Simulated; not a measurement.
# Zn_S (+2) in a 54-atom cell of ZnS (F-43m)

Wanted: the geometry of Zn_S at charge +2 in ZnS (F-43m), and the states that it brings. We take a cell of 54 host atoms with 1 S taken out and 1 Zn put in.

Main program and level: unnamed code; plane-wave PAW DFT, r2SCAN; relaxation and single points of a defect supercell at fixed charge in a uniform background.

### 1. Starting point

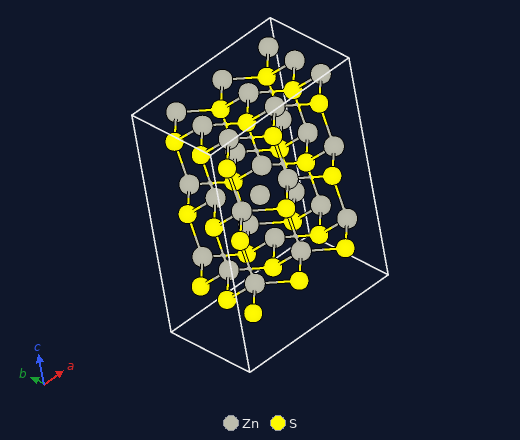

The cell as given, slightly off an axis (zinc light grey, sulfur yellow).

The cell holds 54 atoms: 28 Zn and 26 S. Cell: a = 11.435 Å, b = 11.435 Å, c = 11.435 Å, α = 60.0°, β = 60.0°, γ = 60.0°. It derives from ZnS (space group F-43m). Nearest the centre at fractional (0.250, 0.583, 0.583): Zn10 at 0.00 Å, Zn35 at 2.33 Å, Zn17 at 2.33 Å, Zn29 at 2.33 Å, Zn33 at 2.33 Å, S16 at 3.81 Å, S12 at 3.81 Å, S52 at 3.81 Å. The cell carries charge +2.

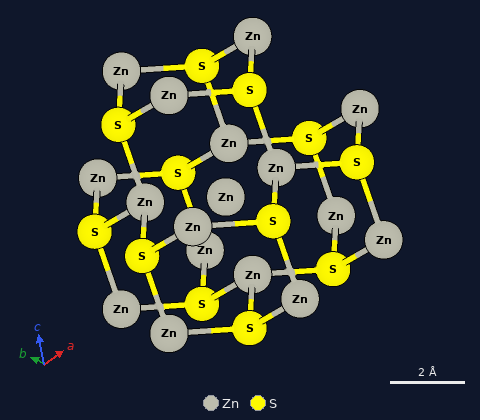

The atoms within 5 Å of the centre.

Known beforehand: the electronic dielectric constant, 6.09, and the static one, 9.21, computed on the host (DFPT, PBEsol, on the r2SCAN cell), and a cell off the functional's own equilibrium shifts the ionic part.

The cell's shortest repeat is 11.4 Å.

### 2. Relaxing the atoms, r2SCAN

Each atom starts 0.05 Å or so off its site in a random direction: a symmetric start keeps its symmetry, and would miss off-centre moves and Jahn–Teller distortions. Forces are taken at one point at (¼, ¼, ¼). The cell holds 2 electrons fewer than the neutral one, with a uniform background that keeps it neutral on the whole.

Input file qp2.relax/input.yaml:

```yaml
crystal:
  lattice:
    - [0.0, 8.08548368, 8.08548368]
    - [8.08548368, 0.0, 8.08548368]
    - [8.08548368, 8.08548368, 0.0]
  atoms:
    - { symbol: Zn, position: [0.0, 0.0, 0.0] }
    - { symbol: S, position: [0.25, 0.25, 0.25] }
    - { symbol: Zn, position: [0.0, 0.0, 0.33333333] }
    - { symbol: S, position: [0.25, 0.25, 0.58333333] }
    - { symbol: Zn, position: [0.0, 0.0, 0.66666667] }
    - { symbol: S, position: [0.25, 0.25, 0.91666667] }
    - { symbol: Zn, position: [0.0, 0.33333333, 0.0] }
    - { symbol: S, position: [0.25, 0.58333333, 0.25] }
    - { symbol: Zn, position: [0.0, 0.33333333, 0.33333333] }
    - { symbol: Zn, position: [0.25, 0.58333333, 0.58333333] }
    - { symbol: Zn, position: [0.0, 0.33333333, 0.66666667] }
    - { symbol: S, position: [0.25, 0.58333333, 0.91666667] }
    - { symbol: Zn, position: [0.0, 0.66666667, 0.0] }
    - { symbol: S, position: [0.25, 0.91666667, 0.25] }
    - { symbol: Zn, position: [0.0, 0.66666667, 0.33333333] }
    - { symbol: S, position: [0.25, 0.91666667, 0.58333333] }
    - { symbol: Zn, position: [0.0, 0.66666667, 0.66666667] }
    - { symbol: S, position: [0.25, 0.91666667, 0.91666667] }
    - { symbol: Zn, position: [0.33333333, 0.0, 0.0] }
    - { symbol: S, position: [0.58333333, 0.25, 0.25] }
    - { symbol: Zn, position: [0.33333333, 0.0, 0.33333333] }
    - { symbol: S, position: [0.58333333, 0.25, 0.58333333] }
    - { symbol: Zn, position: [0.33333333, 0.0, 0.66666667] }
    - { symbol: S, position: [0.58333333, 0.25, 0.91666667] }
    - { symbol: Zn, position: [0.33333333, 0.33333333, 0.0] }
    - { symbol: S, position: [0.58333333, 0.58333333, 0.25] }
    - { symbol: Zn, position: [0.33333333, 0.33333333, 0.33333333] }
    - { symbol: S, position: [0.58333333, 0.58333333, 0.58333333] }
    - { symbol: Zn, position: [0.33333333, 0.33333333, 0.66666667] }
    - { symbol: S, position: [0.58333333, 0.58333333, 0.91666667] }
    - { symbol: Zn, position: [0.33333333, 0.66666667, 0.0] }
    - { symbol: S, position: [0.58333333, 0.91666667, 0.25] }
    - { symbol: Zn, position: [0.33333333, 0.66666667, 0.33333333] }
    - { symbol: S, position: [0.58333333, 0.91666667, 0.58333333] }
    - { symbol: Zn, position: [0.33333333, 0.66666667, 0.66666667] }
    - { symbol: S, position: [0.58333333, 0.91666667, 0.91666667] }
    - { symbol: Zn, position: [0.66666667, 0.0, 0.0] }
    - { symbol: S, position: [0.91666667, 0.25, 0.25] }
    - { symbol: Zn, position: [0.66666667, 0.0, 0.33333333] }
    - { symbol: S, position: [0.91666667, 0.25, 0.58333333] }
    - { symbol: Zn, position: [0.66666667, 0.0, 0.66666667] }
    - { symbol: S, position: [0.91666667, 0.25, 0.91666667] }
    - { symbol: Zn, position: [0.66666667, 0.33333333, 0.0] }
    - { symbol: S, position: [0.91666667, 0.58333333, 0.25] }
    - { symbol: Zn, position: [0.66666667, 0.33333333, 0.33333333] }
    - { symbol: S, position: [0.91666667, 0.58333333, 0.58333333] }
    - { symbol: Zn, position: [0.66666667, 0.33333333, 0.66666667] }
    - { symbol: S, position: [0.91666667, 0.58333333, 0.91666667] }
    - { symbol: Zn, position: [0.66666667, 0.66666667, 0.0] }
    - { symbol: S, position: [0.91666667, 0.91666667, 0.25] }
    - { symbol: Zn, position: [0.66666667, 0.66666667, 0.33333333] }
    - { symbol: S, position: [0.91666667, 0.91666667, 0.58333333] }
    - { symbol: Zn, position: [0.66666667, 0.66666667, 0.66666667] }
    - { symbol: S, position: [0.91666667, 0.91666667, 0.91666667] }
  host:
    repeats: [3, 3, 3]
    atoms:
      - { symbol: Zn, position: [0.0, 0.0, 0.0] }
      - { symbol: S, position: [0.75, 0.75, 0.75] }
total_charge: 2
basis:
  ecutwfc: 500
  xc_grid: 2
hamiltonian:
  xc: r2scan
  pseudopotentials: { kind: paw, paw: { folder: soft_1 } }
kpoints:
  mp_grid: { grid: [1, 1, 1], shift: [0.25, 0.25, 0.25] }
scf:
  occupations: { method: fixed }
  max_iter: 80
output:
  forces: true
  charged_corrections:
    epsilon: 6.09
    static_epsilon: 9.21
    defect_position: [0.25, 0.583333, 0.583333]
relax:
  f_tol: 0.02
  max_steps: 80
  random_displacement: { amplitude: 0.05, seed: 5137 }
checkpoint:
  write: "../qp2.relax.run"
  compress: false
  write_wavefunctions: true
  write_every: 100000
```

Launch:

```bash
$ dft run input.yaml --threads 4 --pin off --max-ram 15073MiB --backend cpu --events-out ev --progress --plain --runs-dir out
```

Numbers of over 12 decimals in the logs are rounded to 6 here.

The log of the run:

```text
[... repeated set-up lines and file paths are left out, and long positions are rounded to six places ...]
Engine: dft, aarch64-unknown-linux-gnu
Pseudopotentials: kind: paw
Pseudopotential: Zn, paw, valence charge 12, recommended cutoff 500 eV (meta_gga), soft_1/Zn.paw
Pseudopotential: S, paw, valence charge 6, recommended cutoff 500 eV (meta_gga), soft_1/S.paw
Functional definition: r2SCAN
  parameter k0 = 0.174
  parameter k1 = 0.065
  parameter a1 = 4.9479
  exchange = r2scan_x(k0 = k0, k1 = k1, a1 = a1)
  correlation = r2scan_c
Crystal: 54 atoms, lattice volume = 1057.178 Å³
Basis set: ecut = 500 eV, 26813 PW (Γ), exchange–correlation on 180×180×180 points (8 copies of the dense FFT grid, shifted against one another)
Bands: 299, of which v1, the nominal top of the filled ones, is band 245 counted from 1 (244 counted from 0)
Symmetry: 1 space group operations
k-points: 1
Non-local potential: Zn, projectors of the file, l = 0: 2, l = 1: 2, l = 2: 3, l = 3: 1
Non-local potential: S, projectors of the file, l = 0: 2, l = 1: 2, l = 2: 1
PAW form: soft (Blöchl's): semilocal exchange-correlation on the pseudo side does not see the compensation charge
PAW frozen core: Zn, regenerated for the run's functional (the file was generated under x = pbe(κ = 0.804, μ = 0.219515), c = pbe(β = 0.066725))
PAW frozen core: S, regenerated for the run's functional (the file was generated under x = pbe(κ = 0.804, μ = 0.219515), c = pbe(β = 0.066725))
PAW one-centre angular grid: Zn, 590 points (default); XC on 160 Gauss nodes
PAW one-centre angular grid: S, 302 points (default); XC on 160 Gauss nodes
Initial density: superposition of atomic densities (chi_scale 0.1, normalization cell, long waves kept (reshape's long-wave potential 0.31 eV rms))
Initial wavefunctions: pseudopotential atomic-orbital guess
Functional: x = r2scan, c = r2scan; τ floored in thin density (d = 2e-4 eV/Å³)
SCF iter   1: F=—  HF=-116733.346990 eV  |F-HF|=—  |Δ(HF+E_count)|=         —  Δρ=6.77e-2  dr2=2.63e1  dr2_τ=3.46e-1  ethr=3.10e-3  ⟨swp⟩=5.0  Hψ=1090  notcnv=0  defer=51
preconditioner: auto → Resta (q_TF=auto, 2.400 Å⁻¹)  ε∞=5.4  [insulator: Δε(μ)=0.922 eV  Ē_g=12.073 eV  n_scr=258 (ndim 8)  ℏωp=25.3 eV  f_vac=0.000  ε∞_Penn≈5.4]
SCF iter   2: F=—  HF=-116728.435904 eV  |F-HF|=—  |Δ(HF+E_count)|=    4.91e0  Δρ=1.83e-2  dr2=3.19e0  dr2_τ=6.33e-2  ethr=3.10e-3  ⟨swp⟩=3.0  Hψ=552  notcnv=0  defer=51
SCF iter   3: F=—  HF=-116728.267597 eV  |F-HF|=—  |Δ(HF+E_count)|=   1.68e-1  Δρ=1.39e-2  dr2=1.57e0  dr2_τ=1.22e-2  ethr=6.51e-4  ⟨swp⟩=2.0  Hψ=549  notcnv=0  defer=51
SCF iter   4: F=—  HF=-116728.335421 eV  |F-HF|=—  |Δ(HF+E_count)|=   6.78e-2  Δρ=5.00e-3  dr2=1.62e-1  dr2_τ=1.70e-3  ethr=3.20e-4  ⟨swp⟩=2.0  Hψ=471  notcnv=0  defer=51
SCF iter   5: F=—  HF=-116728.374375 eV  |F-HF|=—  |Δ(HF+E_count)|=   3.90e-2  Δρ=1.85e-3  dr2=2.09e-2  dr2_τ=4.11e-4  ethr=3.31e-5  ⟨swp⟩=3.0  Hψ=550  notcnv=0  defer=52
SCF iter   6: F=—  HF=-116728.370060 eV  |F-HF|=—  |Δ(HF+E_count)|=   4.31e-3  Δρ=8.79e-4  dr2=4.32e-3  dr2_τ=5.24e-5  ethr=4.26e-6  ⟨swp⟩=3.0  Hψ=471  notcnv=0  defer=52
SCF iter   7: F=—  HF=-116728.370885 eV  |F-HF|=—  |Δ(HF+E_count)|=   8.25e-4  Δρ=2.58e-4  dr2=6.01e-4  dr2_τ=9.42e-6  ethr=8.82e-7  ⟨swp⟩=2.0  Hψ=470  notcnv=0  defer=52
SCF iter   8: F=—  HF=-116728.371253 eV  |F-HF|=—  |Δ(HF+E_count)|=   3.68e-4  Δρ=1.26e-4  dr2=7.39e-5  dr2_τ=1.88e-6  ethr=1.23e-7  ⟨swp⟩=2.0  Hψ=466  notcnv=0  defer=52
SCF iter   9: F=—  HF=-116728.371279 eV  |F-HF|=—  |Δ(HF+E_count)|=   2.53e-5  Δρ=6.27e-5  dr2=2.08e-5  dr2_τ=2.44e-7  ethr=1.51e-8  ⟨swp⟩=3.0  Hψ=471  notcnv=0  defer=52
SCF iter  10: F=-116728.371271 eV  HF=-116728.371271 eV  |F-HF|=8.04e-8  |Δ(HF+E_count)|=   7.25e-6  Δρ=1.80e-5  dr2=1.77e-6  dr2_τ=5.96e-8  ethr=2.04e-9  ⟨swp⟩=5.0  Hψ=1179  notcnv=0
SCF 1 converged in 10 iterations: F = -116728.371271 eV  dr2 = 1.77e-6
  greatest PAW one-centre occupation: 0.984 electrons in one spin orbital (limit 2), on the Zn atom at site 28 (counted from 0), in its partial waves of l = 2
relax step   1: F+E_penalty+E_count = -116728.37127138 eV  Δ(F+E_penalty+E_count) = +0.000e0 eV  max|allowed force component| = 1.788e0 eV/Å  Δτ_max = 0.0000 Å  (10 SCF iters, dr2 threshold 1.00e-5 eV, accepted)
[... the SCF cycles and remarks between the steps are left out from here to the last step ...]
relax step   2: F+E_penalty+E_count = -116729.73962382 eV  Δ(F+E_penalty+E_count) = -1.368e0 eV  max|allowed force component| = 1.044e0 eV/Å  Δτ_max = 0.1342 Å  (6 SCF iters, dr2 threshold 1.00e-4 eV, accepted)
relax step   3: F+E_penalty+E_count = -116730.51068932 eV  Δ(F+E_penalty+E_count) = -7.711e-1 eV  max|allowed force component| = 2.926e-1 eV/Å  Δτ_max = 0.2000 Å  (7 SCF iters, dr2 threshold 6.82e-5 eV, accepted)
relax step   4: F+E_penalty+E_count = -116730.61145523 eV  Δ(F+E_penalty+E_count) = -1.008e-1 eV  max|allowed force component| = 8.318e-2 eV/Å  Δτ_max = 0.1655 Å  (8 SCF iters, dr2 threshold 6.72e-6 eV, accepted)
relax step   5: F+E_penalty+E_count = -116730.62001670 eV  Δ(F+E_penalty+E_count) = -8.561e-3 eV  max|allowed force component| = 4.108e-2 eV/Å  Δτ_max = 0.0344 Å  (8 SCF iters, dr2 threshold 5.43e-7 eV, accepted)
SCF iter   1: F=—  HF=-116730.615948 eV  |F-HF|=—  |Δ(HF+E_count)|=         —  Δρ=5.20e-4  dr2=3.06e-3  dr2_τ=4.71e-3  ethr=5.35e-6  ⟨swp⟩=6.0  Hψ=688  notcnv=0  defer=52
SCF iter   2: F=—  HF=-116730.620691 eV  |F-HF|=—  |Δ(HF+E_count)|=   4.74e-3  Δρ=2.42e-4  dr2=3.21e-4  dr2_τ=1.42e-5  ethr=6.25e-7  ⟨swp⟩=3.0  Hψ=576  notcnv=0  defer=51
SCF iter   3: F=—  HF=-116730.620721 eV  |F-HF|=—  |Δ(HF+E_count)|=   3.01e-5  Δρ=1.02e-4  dr2=7.99e-5  dr2_τ=1.04e-6  ethr=6.55e-8  ⟨swp⟩=2.0  Hψ=457  notcnv=0  defer=51
SCF iter   4: F=—  HF=-116730.621382 eV  |F-HF|=—  |Δ(HF+E_count)|=   6.61e-4  Δρ=5.75e-5  dr2=2.49e-5  dr2_τ=2.13e-7  ethr=1.63e-8  ⟨swp⟩=2.0  Hψ=468  notcnv=0  defer=50
SCF iter   5: F=—  HF=-116730.621373 eV  |F-HF|=—  |Δ(HF+E_count)|=   8.43e-6  Δρ=1.34e-5  dr2=5.42e-6  dr2_τ=3.82e-8  ethr=5.09e-9  ⟨swp⟩=2.0  Hψ=452  notcnv=0  defer=50
SCF iter   6: F=—  HF=-116730.621373 eV  |F-HF|=—  |Δ(HF+E_count)|=   6.80e-7  Δρ=4.01e-6  dr2=2.32e-7  dr2_τ=5.46e-9  ethr=1.11e-9  ⟨swp⟩=2.0  Hψ=490  notcnv=0  defer=50
SCF iter   7: F=-116730.621373 eV  HF=-116730.621373 eV  |F-HF|=6.19e-8  |Δ(HF+E_count)|=   6.93e-8  Δρ=2.69e-6  dr2=4.72e-8  dr2_τ=1.78e-9  ethr=2.04e-11  ⟨swp⟩=5.0  Hψ=1210  notcnv=0
SCF 6 converged in 7 iterations: F = -116730.621373 eV  dr2 = 4.72e-8
relax step   6: F+E_penalty+E_count = -116730.62137268 eV  Δ(F+E_penalty+E_count) = -1.356e-3 eV  max|allowed force component| = 4.926e-3 eV/Å  Δτ_max = 0.0093 Å  (7 SCF iters, accepted)
NSCF: frozen V_eff on 1 k-points
the band table was solved once a step of the walk had ended and its energy, with any forces and stress, was formed, with the checks that follow a solve (1310 applications of the Hamiltonian). They found nothing against the state; [...]
iter 1 solved again at ethr=9.65e-12 eV; its pass at ethr=3.10e-3 eV (dr2=4.73e-8 eV) is discarded
SCF iter   1: F=—  HF=-116730.621373 eV  |F-HF|=—  |Δ(HF+E_count)|=         —  Δρ=2.69e-6  dr2=4.72e-8  dr2_τ=1.77e-9  ethr=9.65e-12  ⟨swp⟩=1.0  Hψ=830  notcnv=0
SCF iter   2: F=-116730.621373 eV  HF=-116730.621373 eV  |F-HF|=6.66e-9  |Δ(HF+E_count)|=   1.49e-8  Δρ=1.19e-6  dr2=1.16e-8  dr2_τ=2.58e-10  ethr=9.63e-12  ⟨swp⟩=5.0  Hψ=1011  notcnv=0
SCF 7 converged in 2 iterations: F = -116730.621373 eV  dr2 = 1.16e-8
NSCF: frozen V_eff on 1 k-points
the band table was solved once a step of the walk had ended and its energy, with any forces and stress, was formed, with the checks that follow a solve (915 applications of the Hamiltonian). They found nothing against the state; [...]
SCF converged after 2 iterations
Free energy (F): -116730.621373 eV
Harris-Foulkes:  -116730.621373 eV  (|F-HF|=6.66e-9)
Internal energy: -116730.621373 eV  (E = F + TS)
E sigma→0 (E₀):  -116730.621373 eV
Fermi energy:    5.540274 eV
--- Per-component energies (eV) ---
  E_band       = -42.442402
  E_kinetic    = 6825.479956
  E_local      = -63227.362770  (includes V_loc(G=0)·N_el)
  E_nonlocal   = 24015.468126
  E_hartree    = 24177.439730
  E_xc         = -4124.386140
  E_vxc        = -3730.091516  (∫ρ·V_xc dr)
  E_paw        = -69689.403146  (= ΣΔE_a)
  E_vpaw       = -12462.323747  (= ΣTr[D̂ρ^β])
  E_aug_tail   = 0.001985  (compensation charges beyond the density's cutoff)
  E_vtau       = 181.503176  (kinetic-family band-sum trace: ∫τ·v_τ [+ j·A + Jᵃ·Aᵃ] dr)
  E_ewald      = -34699.891907
  E_core_change = -7.967207  (= ΣΔE_core)
  E_smearing   = -0.000000  (= −TS)
  E_closure    = 0.000000  (closes the sum)
  E_deformation_potential = 23.837727  (in the stress; not in F)
  Σ components = -116730.621373   (vs F -116730.621373, Δ=0.00e0)
--- Forces (eV/Å), atoms counted from 1 ---
  atom   1  Zn    -0.00086053     0.00028078    -0.00007471
  atom   2  S     -0.00066171     0.00004780     0.00043580
  [... 7 atoms left out ...]
  atom  10  Zn    -0.00211240    -0.00212945    -0.00165256
  [... 1 atom left out ...]
  atom  12  S     -0.00251958    -0.00325154    -0.00074717
  [... 3 atoms left out ...]
  atom  16  S     -0.00247848    -0.00000018    -0.00302713
  atom  17  Zn    -0.00274256     0.00067405     0.00121998
  [... 10 atoms left out ...]
  atom  28  S     -0.00023146    -0.00251020    -0.00281974
  atom  29  Zn     0.00116605    -0.00267688     0.00022091
  [... 3 atoms left out ...]
  atom  33  Zn     0.00168050     0.00212978    -0.00333515
  [... 1 atom left out ...]
  atom  35  Zn     0.00494702     0.00428588     0.00470927
  [... 12 atoms left out ...]
  atom  48  S      0.00108928     0.00256531     0.00056693
  [... 3 atoms left out ...]
  atom  52  S      0.00045217     0.00114816     0.00256137
  [... 2 atoms left out ...]
  max |Σ_I F_I| component: 1.13e-3 eV/Å
--- Charged-cell corrections in eV (Makov–Payne, q = +2.000 e, ε = 9.210) ---
  F (periodic)     = -116730.621373  (uncorrected; the corrections below are reported, never added to it)
  E_corr1          = +0.886569  (monopole, q²α_M/2εL)
  F Makov-Payne    = -116729.734804  (F + E_corr1; no measured alignment; for a localised charge, not one spread in a band: unchecked)
  no potential alignment in this run, which stands beside a crystal: run the host's input off dft write-host-input, and read the two finished runs by dft place-levels (neither reads a slab, a wire or a sheet, whose cell leaves a vacuum)
--- Band table (eV) ---
  k-point 0: bands = ["-8.0567", "-7.6953", "-7.5469", "-7.5468", [... 291 left out ...] "12.7519", "12.9369", "12.9370", "12.9580"]
--- Relaxed structure (6 steps of the walk, 6 accepted, 0 SCFs on fresh bases) ---
  F+E_penalty+E_count = -116730.62137268 eV   max|allowed force component| = 4.926e-3 eV/Å
  atoms:
    - { symbol: Zn, position: [0.000236, 0.000248, 3.16043928314384e-5] }
    - { symbol: S, position: [0.250150, 0.250400, 0.250215] }
    [... 7 atoms left out ...]
    - { symbol: Zn, position: [0.249019, 0.581890, 0.581667] }
    [... 1 atom left out ...]
    - { symbol: S, position: [0.249068, 0.581911, 0.919652] }
    [... 3 atoms left out ...]
    - { symbol: S, position: [0.249083, 0.919834, 0.581722] }
    - { symbol: Zn, position: [-0.042558, 0.681058, 0.680869] }
    [... 10 atoms left out ...]
    - { symbol: S, position: [0.587001, 0.581914, 0.581725] }
    - { symbol: Zn, position: [0.348226, 0.290322, 0.680838] }
    [... 3 atoms left out ...]
    - { symbol: Zn, position: [0.348241, 0.681081, 0.290017] }
    [... 1 atom left out ...]
    - { symbol: Zn, position: [0.350190, 0.683015, 0.682842] }
    [... 12 atoms left out ...]
    - { symbol: S, position: [0.918131, 0.582239, 0.919198] }
    [... 3 atoms left out ...]
    - { symbol: S, position: [0.918147, 0.919393, 0.582034] }
    [... 2 atoms left out ...]
```

The job ended after 3.1 min (4 threads of Arm Neoverse V2, shared host; peak memory 2.8 GiB; 12 min of CPU time).

The steps of the relaxation:

```tsv
step	energy less that of the first step (eV)	largest force component (eV/Å)
1	0.0000	1.7880
2	-1.3684	1.0442
3	-2.1394	0.2926
4	-2.2402	0.0832
5	-2.2487	0.0411
6	-2.2501	0.0049
```

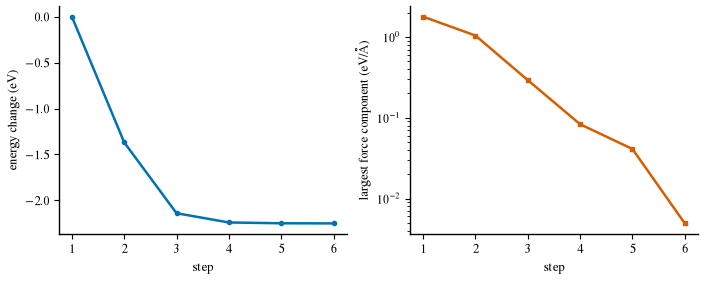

Energy and largest force along the relaxation.

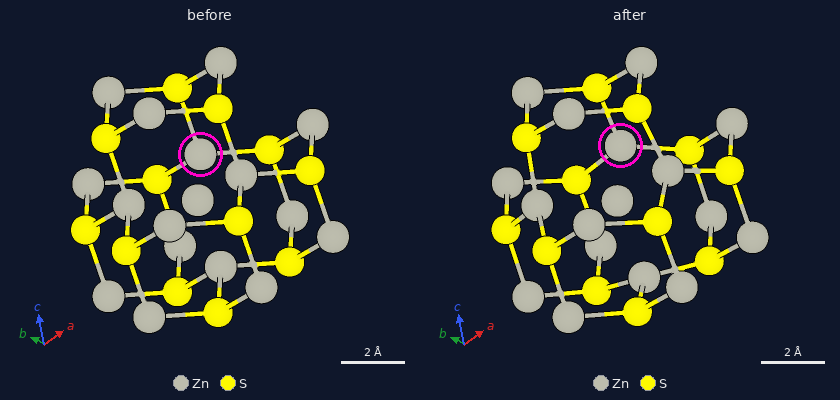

Before and after: the atoms that start within 5 Å of the centre. Zn35, which moves most, is ringed if it is among them.

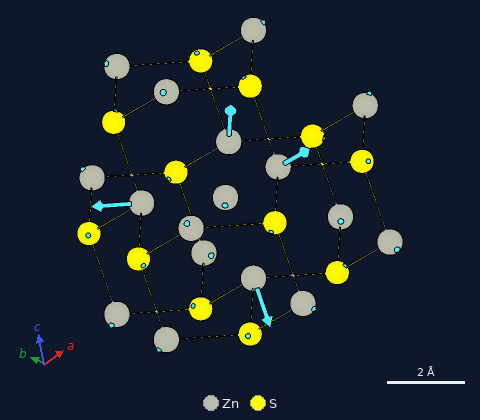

Displacements in the relaxation from the typed sites near the centre, exaggerated, the mean shift taken out; the longest in the cell stands for 0.45 Å.

The atoms that moved most (Å, from the sites as typed, ahead of the random displacement, the mean shift of all atoms taken out):

```tsv
atom	dx	dy	dz	length
Zn35	0.262	0.262	0.262	0.453
Zn33	-0.235	-0.235	0.230	0.404
Zn17	0.230	-0.235	-0.235	0.404
Zn29	-0.235	0.230	-0.234	0.403
Zn3	-0.011	-0.049	-0.011	0.051
Zn7	-0.011	-0.011	-0.049	0.051
Zn45	-0.049	-0.011	-0.011	0.051
Zn47	0.008	0.045	-0.011	0.047
```

The largest force component ends at 0.0049 eV/Å, within the tolerance of 0.02 eV/Å. The energy fell by 2.25 eV, counted from the randomly displaced start.

Neighbours of Zn10 at the end:

```tsv
atom	distance (Å)
Zn29	2.722
Zn17	2.723
Zn33	2.723
Zn35	2.833
S8	3.786
S46	3.787
S4	3.787
S14	3.822
S52	3.822
S26	3.822
S48	3.822
S6	3.822
S22	3.822
S16	3.865
S12	3.865
S28	3.865
```

(Continued in part 2 of 2.)

[Logs are printed without paths, hosts, clocks, repeated set-up lines and the standing remarks that a program may print on its own settings, such as how far it seeks lower states.]

[Hosts, paths, dates, database ids (printed as entryN), source tags and the programs' standing remarks are cut or masked in the printed files.]

[A defect's name tells the site on which it was built; relaxed atoms can leave that site.]

[For some hosts the program warned that the k-mesh of the response run may be too coarse for force constants and the static dielectric constant; such warnings are not shown here.]
